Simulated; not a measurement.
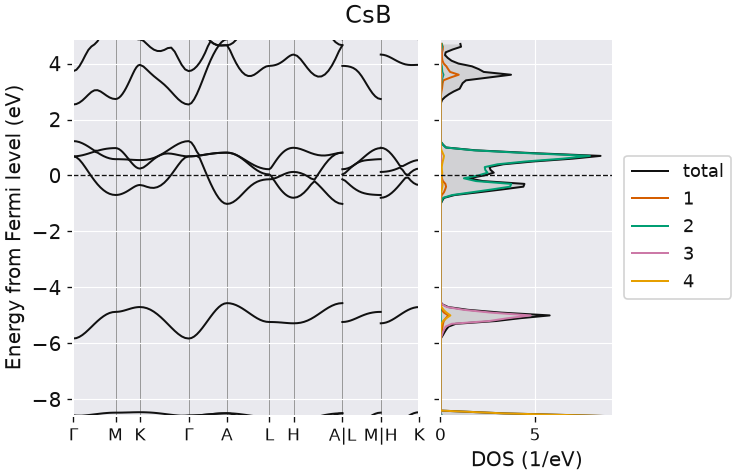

Band structure and density of states. Energies are counted from the Fermi level. The partial curves are projected on Löwdin-orthogonalised atomic shells; they sum to less than the total at higher energies, where shells without a projector contribute.

Calculation on CsB, space group P-6m2, 2 atoms in the cell.

Level of theory: DFT PBE, scalar-relativistic, plane waves, PAW, no spin polarisation, 12×12×14 k mesh.

The numbered curves are projections. Which is which? The candidates: B 2p, B 2s, Cs 5p, Cs 6s.

Answer. 1 is Cs 6s; 2 is B 2p; 3 is B 2s; 4 is Cs 5p.

Is there a gap at the Fermi level?

Answer. A metal: 2 bands cross the Fermi level along this path.

The structure is an invented one, so it need not be a known or stable phase.

The PBE single point behind this (2 atoms in its input) took 38 s on one thread of Arm Neoverse V2, with a peak memory of 0.45 GiB. The host was shared, and the program was a development build.
